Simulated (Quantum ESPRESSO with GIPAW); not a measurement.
# Chemical-shift anisotropy of ⁸⁹Y in KYP₂O₇

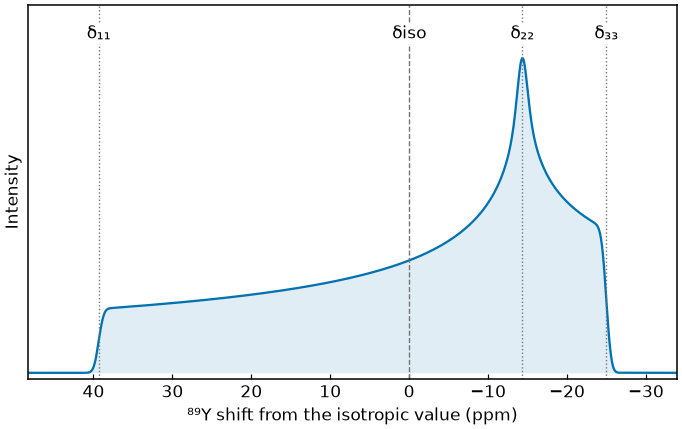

KYP₂O₇, orthorhombic, space group Cmcm (No. 63). Shieldings were computed by the GIPAW method with PBEsol in Quantum ESPRESSO, after the atoms had been relaxed in the given cell. The plot shows what the Y site would give in a powder that doesn't spin, from the shielding tensor alone; couplings to other nuclei are left out, and 1.2 ppm of broadening is added. No reference line is used, so all values count from the isotropic shift.

Each Y atom has six O at 2.20 to 2.24 Å. The pattern's two ends give δ₁₁ = 39.3 ppm and δ₃₃ = −25.0 ppm, its peak δ₂₂ = −14.3 ppm. The span is 64.3 ppm. Fast spinning at the magic angle would gather all this into one line at zero, the mean of the three. The structure is taken as given: this run doesn't tell whether it is the form that the compound takes at room conditions.

Wall times in the study that this comes from, which may hold more runs than are used here (PBEsol, KYP2O7, 22 atoms, k-mesh 3×3×2, cutoff 55 Ry), all on 4 MPI ranks of Arm Neoverse V1, shared host:

| program | run | wall time |
| --- | --- | --- |
| Quantum ESPRESSO | SCF | 7.3 min |
| Quantum ESPRESSO's gipaw.x | NMR shieldings | 49 min |

Each time is that of one step. Some steps read the files of earlier runs, which need not all be listed here.

[This study's Quantum ESPRESSO runs used a patched development version (8.0dev).]
